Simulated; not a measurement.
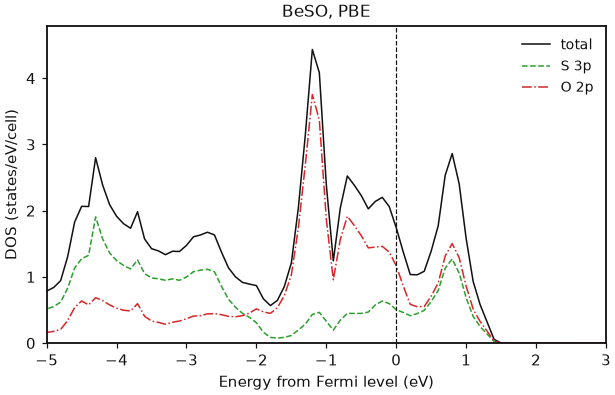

Density of states. Energies are counted from the Fermi level. The partial curves are projected on Löwdin-orthogonalised atomic shells.

Structure: BeSO, space group P-6m2, 3 atoms in the cell; a = 3.46 Å, b = 3.46 Å, c = 3.49 Å, α = 90.00°, β = 90.00°, γ = 120.00°.

Level of theory: DFT PBE, scalar-relativistic, plane waves, PAW, no spin polarisation, 18×18×14 k mesh, 420 eV cutoff, Gaussian smearing of 0.1 eV.

What is the density of states at the Fermi level?

Answer. It is a metal. The density of states at the Fermi level is about 1.7 per eV and cell (mean within 0.25 eV), or 0.56 per atom.

Where is the tallest peak in the window, and which states make it?

Answer. The tallest peak in the window is at −1.2 eV; by projected weight it is O 2p (85 %).

Which states dominate at the Fermi level?

Answer. By projected weight, the states within 0.3 eV of the Fermi level are O 2p (70 %) and S 3p (30 %).

The structure is an invented one, so it need not be a known or stable phase.

Cost: the PBE single point behind this (3 atoms in its input) took 45 s (wall time) on one thread of Arm Neoverse V2, with a peak memory of 0.43 GiB. The host was shared, so the time is rough. The program was a development build.
